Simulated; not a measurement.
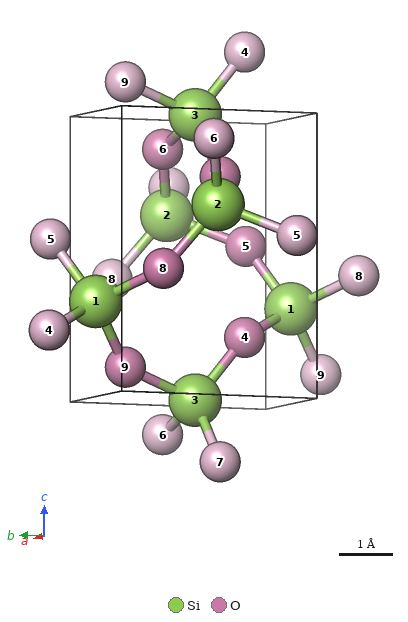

Fig. 1: The structure as given in the input (ball-and-stick view of the cell of the calculation, seen at an oblique angle; neighbours outside the cell are drawn fainter; atoms are numbered from 1 in the order of the input). An atom can appear more than once, as a periodic image.

# SiO2: single-point calculation

- system: SiO2 (P3₁21, 9 atoms in the cell)
- method: DFT PBE, scalar-relativistic, plane waves, PAW, PAW set soft_1, no spin polarisation

The structure derives from an entry of the Crystallography Open Database. Figures and captions count atoms from 1; the log counts them from 0 in places.

### The input
```yaml
crystal:
  lattice:
    - [4.9377424587, 0.0, 0.0]
    - [-2.4688712293, 4.2762104066, 0.0]
    - [0.0, 0.0, 5.4176921557]
  atoms:
    - { symbol: Si, position: [0.506280924, 0.0, 0.3333333333] }
    - { symbol: Si, position: [0.0, 0.506280924, 0.6666666667] }
    - { symbol: Si, position: [0.493719076, 0.493719076, 0.0] }
    - { symbol: O, position: [0.4278320436, 0.2584263762, 0.2234195049] }
    - { symbol: O, position: [0.7415736238, 0.1694056674, 0.5567528383] }
    - { symbol: O, position: [0.8305943326, 0.5721679564, 0.8900861716] }
    - { symbol: O, position: [0.2584263762, 0.4278320436, 0.7765804951] }
    - { symbol: O, position: [0.1694056674, 0.7415736238, 0.4432471617] }
    - { symbol: O, position: [0.5721679564, 0.8305943326, 0.1099138284] }
basis:
  ecutwfc: 520.0
kpoints:
  mp_grid: { grid: [6, 6, 4] }
hamiltonian:
  xc: pbe
  pseudopotentials: { kind: paw, paw: { folder: soft_1 } }
scf:
  occupations: { method: gaussian, width: 0.05 }
output:
  forces: true
  stress: true
  eigenvalues: true
  write_density: true
  write_potential: true
  elf: true
  volumetric_format: npy
```

Launch command:
```bash
dft run input.yaml --threads 2 --pin off --max-ram 4096MiB --backend cpu --events-out ev --progress --plain --runs-dir out
```

### Output
```
Engine: dft, aarch64-unknown-linux-gnu
Pseudopotentials: kind: paw
Pseudopotential: Si, paw, valence charge 4, recommended cutoff 420 eV (normal), [file]
Pseudopotential: O, paw, valence charge 6, recommended cutoff 420 eV (normal), [file]
Functional definition: PBE
  parameter kappa = 0.804
  parameter beta = 0.06672455060314922
  exchange = pbe_x(kappa = kappa, mu = beta*pi^2/3)
  correlation = pbe_c(beta = beta)
Crystal: 9 atoms, lattice volume = 114.394 Å³
Basis set: ecut = 520 eV, 3051 PW (Γ), exchange–correlation on 80×80×90 points (8 copies of the dense FFT grid, shifted against one another)
Bands: 33, of which v1, the nominal top of the filled ones, is band 24 counted from 1 (23 counted from 0)
Symmetry: 6 space group operations
Space group: P3121 (ITA 152), of the structure as read, at distance tolerance 4.9e-5 Å
k-points: 24 of 144 (time reversal used)
Non-local potential: Si, projectors of the file, l = 0: 2, l = 1: 2, l = 2: 1
Non-local potential: O, projectors of the file, l = 0: 2, l = 1: 2, l = 2: 1
PAW form: soft (Blöchl's): semilocal exchange-correlation on the pseudo side does not see the compensation charge
PAW one-centre angular grid: Si, 110 points (default); XC on 64 Gauss nodes
PAW one-centre angular grid: O, 110 points (default); XC on 64 Gauss nodes
Initial density: superposition of atomic densities (chi_scale 0.1, normalization cell, long waves kept (reshape's long-wave potential 0.01 eV rms))
Initial wavefunctions: pseudopotential atomic-orbital guess
Functional: x = pbe(κ = 0.804, μ = 0.2195149727645171), c = pbe(β = 0.06672455060314922)
SCF iter   1: F=—  HF=-5326.893202 eV  |F-HF|=—  |Δ(HF+E_count)|=         —  Δρ=1.36e-1  dr2=1.91e1  ethr=3.10e-3  ⟨swp⟩=6.8  Hψ=4191  notcnv=0  defer=12
preconditioner: auto → Resta (q_TF=auto, 2.361 Å⁻¹)  ε∞=2.8  [insulator: Δε(μ)=7.082 eV  Ē_g=18.172 eV  σ=0.050 eV  W_gap=1.00  n_scr=22 (ndim 8)  ℏωp=24.1 eV  f_vac=0.001  D(μ)=0.00/eV (n_scr^D=0)  ε∞_Penn≈2.8]
SCF iter   2: F=—  HF=-5321.551126 eV  |F-HF|=—  |Δ(HF+E_count)|=    5.34e0  Δρ=4.41e-2  dr2=9.95e-1  ethr=3.10e-3  ⟨swp⟩=4.3  Hψ=2168  notcnv=0  defer=58
SCF iter   3: F=—  HF=-5321.469216 eV  |F-HF|=—  |Δ(HF+E_count)|=   8.19e-2  Δρ=2.19e-2  dr2=3.12e-1  ethr=2.07e-3  ⟨swp⟩=2.0  Hψ=892  notcnv=0  defer=58
SCF iter   4: F=—  HF=-5321.479230 eV  |F-HF|=—  |Δ(HF+E_count)|=   1.00e-2  Δρ=1.81e-3  dr2=3.40e-3  ethr=6.50e-4  ⟨swp⟩=3.2  Hψ=1474  notcnv=0  defer=58
SCF iter   5: F=—  HF=-5321.484384 eV  |F-HF|=—  |Δ(HF+E_count)|=   5.15e-3  Δρ=5.62e-4  dr2=2.96e-4  ethr=7.07e-6  ⟨swp⟩=2.0  Hψ=1524  notcnv=0  defer=62
SCF iter   6: F=—  HF=-5321.484541 eV  |F-HF|=—  |Δ(HF+E_count)|=   1.57e-4  Δρ=6.44e-5  dr2=5.68e-6  ethr=6.17e-7  ⟨swp⟩=2.0  Hψ=1126  notcnv=0  defer=62
SCF iter   7: F=—  HF=-5321.484649 eV  |F-HF|=—  |Δ(HF+E_count)|=   1.08e-4  Δρ=1.24e-5  dr2=1.10e-7  ethr=1.18e-8  ⟨swp⟩=2.0  Hψ=1319  notcnv=0  defer=62
SCF iter   8: F=-5321.484649 eV  HF=-5321.484649 eV  |F-HF|=3.59e-9  |Δ(HF+E_count)|=   3.90e-7  Δρ=3.24e-6  dr2=1.00e-8  ethr=2.08e-10  ⟨swp⟩=20.2  Hψ=7365  notcnv=0
SCF 1 converged in 8 iterations: F = -5321.484649 eV  dr2 = 1.00e-8
  greatest PAW one-centre occupation: 0.863 electrons in one spin orbital (limit 2), on the O atom at site 8 (counted from 0), in its partial waves of l = 0
```

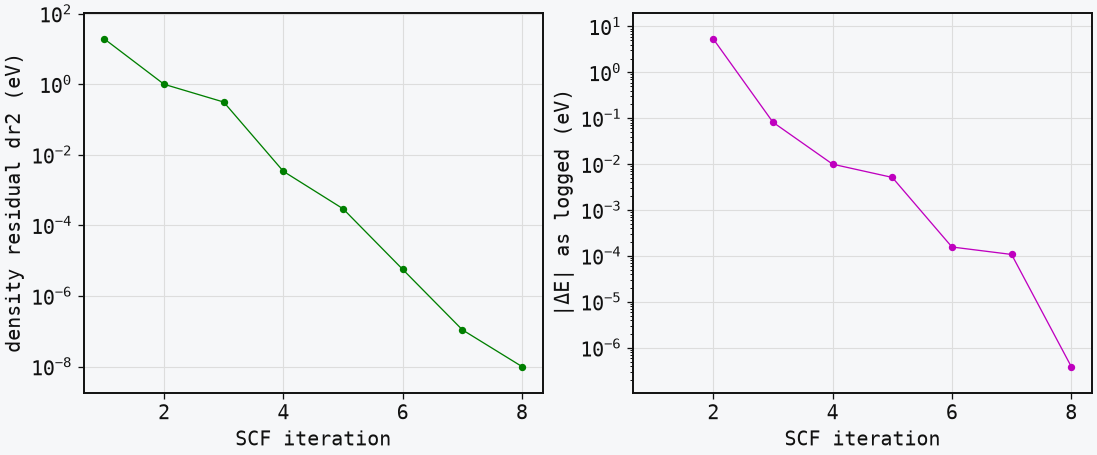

Fig. 2: Convergence of the self-consistent field: density residual dr2 and size of the energy change against the SCF iteration. The residual falls at every step.

```
SCF converged after 8 iterations
Free energy (F): -5321.484649 eV
Harris-Foulkes:  -5321.484649 eV  (|F-HF|=3.59e-9)
Internal energy: -5321.484649 eV  (E = F + TS)
E sigma→0 (E₀):  -5321.484649 eV
Fermi energy:    5.313206 eV
--- Per-component energies (eV) ---
  E_band       = -209.682732
  E_kinetic    = 1171.040324
  E_local      = -3003.892653  (includes V_loc(G=0)·N_el)
  E_nonlocal   = 382.391885
  E_hartree    = 1107.272661
  E_xc         = -604.241333
  E_vxc        = -698.454744  (∫ρ·V_xc dr)
  E_paw        = -2519.445420  (= ΣΔE_a)
  E_vpaw       = -275.311615  (= ΣTr[D̂ρ^β])
  E_aug_tail   = 0.001325  (compensation charges beyond the density's cutoff)
  E_ewald      = -1854.611438
  E_smearing   = -0.000000  (= −TS)
  E_closure    = 0.000000  (closes the sum)
  Σ components = -5321.484649   (vs F -5321.484649, Δ=0.00e0)
--- Forces (eV/Å), atoms counted from 1 ---
  atom   1  Si    -1.54719191     0.00000000    -0.00000000
  atom   2  Si     0.77359596    -1.33990750     0.00000000
  atom   3  Si     0.77359596     1.33990750     0.00000000
  atom   4  O     -0.77626670     0.01856378    -0.40593257
  atom   5  O      0.37205664    -0.68154858    -0.40593257
  atom   6  O      0.40421006     0.66298479    -0.40593257
  atom   7  O      0.40421006    -0.66298479     0.40593257
  atom   8  O     -0.77626670    -0.01856378     0.40593257
  atom   9  O      0.37205664     0.68154858     0.40593257
  max |Σ_I F_I| component: 2.22e-16 eV/Å
--- Stress (GPa, compression-positive) ---
        9.480665       0.000000       0.000000
        0.000000       9.480665       0.000000
        0.000000       0.000000       8.648964
  P = ⅓ Tr σ = 9.2034 GPa (92.034 kbar)
--- Band table (eV; the first three rows and the last of 24) ---
  k-point 0: bands = ["-17.0303", "-15.4500", "-15.4500", "-14.9340", "-14.7114", "-14.7114", "-5.8073", "-5.8073", "-2.9732", "-2.9130", "-2.9130", "-2.6632", "-0.6272", "-0.6272", "-0.2271", "0.2173", "0.9387", "0.9931", "0.9931", "1.6554", "1.6554", "1.6905", "2.1078", "2.1078", "8.0541", "10.6862", "10.6862", "12.9077", "12.9077", "13.7929", "14.2342", "14.4775", "14.5662"]
  k-point 1: bands = ["-16.9063", "-16.0329", "-14.9630", "-14.9129", "-14.7830", "-14.6627", "-6.6326", "-4.7495", "-3.1837", "-3.1171", "-2.8210", "-2.5904", "-0.6898", "-0.3468", "-0.1780", "0.4282", "0.6621", "0.8790", "0.8932", "1.2302", "1.4262", "1.8644", "2.3281", "2.3495", "8.6044", "10.4362", "10.6688", "12.6054", "13.0683", "13.4318", "14.0470", "14.2420", "14.7026"]
  k-point 2: bands = ["-16.5537", "-16.5537", "-14.8568", "-14.8568", "-14.7571", "-14.6555", "-6.9483", "-3.7872", "-3.7872", "-3.0789", "-3.0789", "-2.4144", "-0.3788", "-0.3788", "-0.2114", "0.5543", "0.5543", "0.8026", "0.8240", "0.8240", "1.2731", "2.2189", "2.2189", "2.5019", "9.7404", "9.7404", "10.5476", "12.5603", "12.5603", "13.2105", "14.0671", "14.6786", "14.6786"]
  k-point 23: bands = ["-16.4347", "-15.8158", "-15.8158", "-14.9683", "-14.7352", "-14.7352", "-5.3024", "-5.3024", "-3.9539", "-2.6923", "-2.6923", "-2.5224", "-0.8696", "-0.3709", "-0.3709", "0.4478", "0.5140", "0.5140", "1.5060", "1.5332", "1.5332", "1.8540", "1.8540", "1.8550", "11.1289", "11.3188", "11.3188", "12.2519", "12.2780", "12.2780", "13.7702", "13.7702", "14.4534"]
```

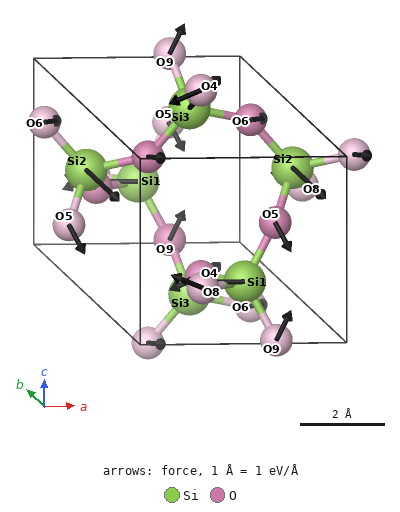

Fig. 3: Forces on the atoms as black arrows (ball-and-stick view of the cell of the calculation, seen at an oblique angle; neighbours outside the cell are drawn fainter; atoms are numbered from 1 in the order of the input). The largest act on all 3 Si atoms (1.55 eV/Å); all 6 O atoms (0.88 eV/Å). The geometry is not a stationary point of this energy.

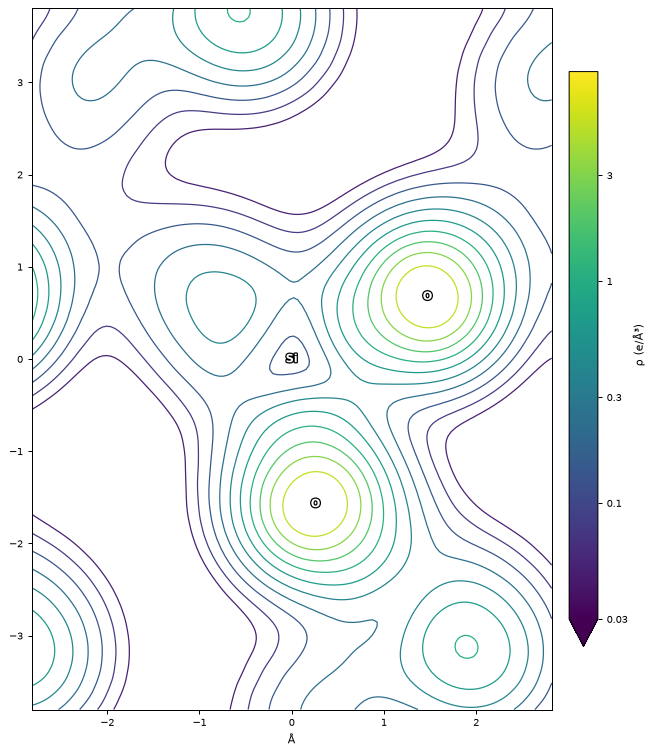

Fig. 4: Valence pseudo-density on the (101̄) plane of the conventional cell. Atoms in the plane: Si and O. Si–O (1.59 Å): ρ is about 1.3 e/Å³ halfway. Away from the nuclei the density in this plane falls to 0.007 e/Å³ at its lowest. In a PAW calculation such maps are meaningful between the atoms, not at the nuclei.

### Key numbers

- outcome: converged
- space group (tolerance 0.01 Å): P3₁21 (152)
- electrons treated: 48
- free energy: −5321.4846 eV
- Fermi energy: 5.313 eV
- gap on the k-point mesh: 5.48 eV
- pressure: 9.20 GPa
- largest force (length of the vector): 1.547 eV/Å
- hardware: 2 threads of Arm Neoverse N1, 98 GiB of memory available, shared host
- wall time: 14 s (CPU time 27 s)
- peak memory: 0.4 GiB

### Remarks

The cell is under a pressure of 9.2 GPa at this level, so it is not at its equilibrium volume.
